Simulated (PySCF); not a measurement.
# H2Se (hydrogen selenide) at PBE/def2-TZVPPD

Aim: the vertical ionisation energy of H2Se (hydrogen selenide) at PBE/def2-TZVPPD, from 2 runs. 

The results are computed with PySCF 2.14.0.

1 further run of the same task is left out (set aside as unsound or not needed).

**What was measured.**

From NIST CCCBDB, for the gas: dipole moment 0.63 D.

The results are compared with them further down.

**1. The system as given**

H2Se: 3 atoms, total charge 0, spin state singlet. As SMILES, `[SeH2]`. The shape is that of a PBE0-D4/def2-TZVP optimisation.

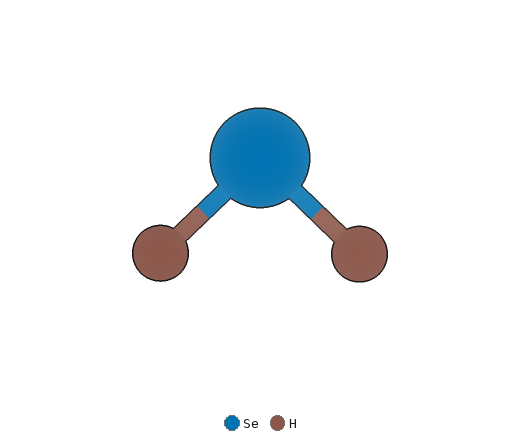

Viewed from a chosen angle; selenium blue, hydrogen brown.

**2. The energy at PBE/def2-TZVPPD**

The input, calc.py:

```python
from pyscf import gto, dft

mol = gto.Mole()
mol.atom = '''
Se     1.059494    -0.519108     0.529482
H      0.085850     2.063354     0.271894
H     -1.145344    -1.544265    -0.801357
'''
mol.max_memory = 1860
mol.unit = 'bohr'
mol.verbose = 3
mol.spin = 0
mol.basis = 'def2-tzvppd'
mol.build()

calc0 = dft.RKS(mol, xc='pbe')
calc0.grids.level = 5
calc0.conv_tol = 1e-10
calc0.kernel()
if not calc0.converged:
    calc0 = calc0.newton().run(calc0.mo_coeff, calc0.mo_occ)

energy = calc0.e_tot
print('E(%s) = %.9f' % ('PBE', energy))
```

Launch:

```sh
$ OMP_NUM_THREADS=1 python calc.py
```

The program printed:

```text
converged SCF energy = -2402.38475470069
E(PBE) = -2402.384754701
```

Wall time 6 s (1 thread of Arm Neoverse V1, shared host); peak memory 0.42 GiB.

**3. The doublet cation**

The input, calc.py:

```python
from pyscf import gto, dft

molecule = gto.Mole()
molecule.atom = [
    ('Se', (0.560660, -0.274700, 0.280190)),
    ('H', (0.045430, 1.091880, 0.143880)),
    ('H', (-0.606090, -0.817190, -0.424060)),
]
molecule.spin = 1
molecule.charge = 1
molecule.verbose = 4
molecule.basis = 'def2-tzvppd'
molecule.max_memory = 1860
molecule.build()

myscf = dft.UKS(molecule)
myscf.xc = 'pbe'
myscf.grids.level = 5
myscf.conv_tol = 1e-10
myscf.kernel()
if not myscf.converged:
    myscf = myscf.newton().run(myscf.mo_coeff, myscf.mo_occ)

energy = myscf.e_tot
print('Final energy', energy)
```

Launch:

```sh
$ OMP_NUM_THREADS=1 python calc.py
```

The program printed:

```text
PySCF version 2.14.0

[INPUT] num. atoms = 3
[INPUT] num. electrons = 35
[INPUT] charge = 1
[INPUT] spin (= nelec alpha-beta = 2S) = 1
[INPUT] symmetry False subgroup None
[INPUT] Mole.unit = angstrom
[INPUT] Symbol           X                Y                Z      unit          X                Y                Z       unit  Magmom
[INPUT]  1 Se     0.560660000000  -0.274700000000   0.280190000000 AA    1.059493848999  -0.519107766418   0.529482362842 Bohr   0.0
[INPUT]  2 H      0.045430000000   1.091880000000   0.143880000000 AA    0.085850257839   2.063354160890   0.271893794802 Bohr   0.0
[INPUT]  3 H     -0.606090000000  -0.817190000000  -0.424060000000 AA   -1.145344106838  -1.544265291733  -0.801357260383 Bohr   0.0

nuclear repulsion = 24.7844452226509
number of shells = 33
number of NR pGTOs = 150
number of NR cGTOs = 91
basis = def2-tzvppd
ecp = {}

******** <class 'pyscf.dft.uks.UKS'> ********
method = UKS
initial guess = minao
damping factor = 0
level_shift factor = 0
DIIS = <class 'pyscf.scf.diis.CDIIS'>
diis_start_cycle = 1
diis_space = 8
diis_damp = 0
SCF conv_tol = 1e-10
SCF conv_tol_grad = None
SCF max_cycles = 50
direct_scf = True
direct_scf_tol = 1e-13
number electrons alpha = 18  beta = 17
XC library pyscf.dft.libxc version 7.0.0
    S. Lehtola, C. Steigemann, M. J.T. Oliveira, and M. A.L. Marques.,  SoftwareX 7, 1–5 (2018)
XC functionals = pbe
    J. P. Perdew, K. Burke, and M. Ernzerhof.,  Phys. Rev. Lett. 77, 3865 (1996)
    J. P. Perdew, K. Burke, and M. Ernzerhof.,  Phys. Rev. Lett. 78, 1396 (1997)
    J. P. Perdew, K. Burke, and M. Ernzerhof.,  Phys. Rev. Lett. 77, 3865 (1996)
    J. P. Perdew, K. Burke, and M. Ernzerhof.,  Phys. Rev. Lett. 78, 1396 (1997)
radial grids:
    Treutler-Ahlrichs [JCP 102, 346 (1995); DOI:10.1063/1.469408] (M4) radial grids

becke partition: Becke, JCP 88, 2547 (1988); DOI:10.1063/1.454033
pruning grids: <function nwchem_prune>
grids dens level: 5
symmetrized grids: False
atomic radii adjust function: <function treutler_atomic_radii_adjust>
small_rho_cutoff = 0
Set gradient conv threshold to 1e-05
tot grids = 91816
init E= -2401.45792279879
[... the frontier-level lines of each cycle are left out ...]


cycle= 1 E= -2401.99390315637  delta_E= -0.536  |g|= 0.363  |ddm|= 0.976
cycle= 2 E= -2401.99669305591  delta_E= -0.00279  |g|= 0.394  |ddm|= 0.456
cycle= 3 E= -2402.02459664087  delta_E= -0.0279  |g|= 0.0199  |ddm|= 0.234
cycle= 4 E= -2402.02479979334  delta_E= -0.000203  |g|= 0.0117  |ddm|= 0.0307
cycle= 5 E= -2402.0248984256  delta_E= -9.86e-05  |g|= 0.00201  |ddm|= 0.0127
cycle= 6 E= -2402.0249009879  delta_E= -2.56e-06  |g|= 0.000382  |ddm|= 0.00297
cycle= 7 E= -2402.0249011014  delta_E= -1.14e-07  |g|= 8.83e-05  |ddm|= 0.000606
cycle= 8 E= -2402.02490111045  delta_E= -9.05e-09  |g|= 1.65e-05  |ddm|= 0.000177
cycle= 9 E= -2402.02490111082  delta_E= -3.74e-10  |g|= 1.71e-06  |ddm|= 4.09e-05
cycle= 10 E= -2402.02490111085  delta_E= -3.27e-11  |g|= 2.2e-07  |ddm|= 3.96e-06
Extra cycle  E= -2402.02490111085  delta_E= 2.73e-12  |g|= 1.6e-07  |ddm|= 4.34e-07
converged SCF energy = -2402.02490111085  <S^2> = 0.75329714  2S+1 = 2.0032944
Final energy -2402.0249011108517
```

Wall time 11 s (1 thread of Arm Neoverse V1, shared host); peak memory 0.43 GiB.

**4. Results**

Level: PBE/def2-TZVPPD.

| quantity | value |
| --- | --- |
| singlet H2Se: total energy | -2402.38475 Eh |
| singlet H2Se: dipole moment | 0.67 D |
| singlet H2Se: HOMO energy | -5.97 eV |
| singlet H2Se: LUMO energy | -0.92 eV |
| singlet H2Se: HOMO–LUMO gap | 5.05 eV |
| doublet cation: total energy | -2402.02490 Eh |
| doublet cation: HOMO energy (highest over α and β) | -15.52 eV |
| doublet cation: LUMO energy (lowest over α and β) | -13.63 eV |
| doublet cation: ⟨S²⟩ | 0.753 |
| vertical ionisation energy (to the doublet cation) | 9.792 eV |

What this shows: Removing an electron at fixed nuclei costs 9.79 eV (226 kcal/mol). The negative HOMO energy of the first species, 5.97 eV, lies 3.82 eV below that difference. Mulliken charges (singlet H2Se) run from -0.17 on Se1 to +0.08 on H2; in a basis this large or diffuse they mean little. At PBE/def2-TZVPPD: The measured dipole moment is 0.63 D (NIST CCCBDB); the computed value is 0.04 D (6 %) too high.
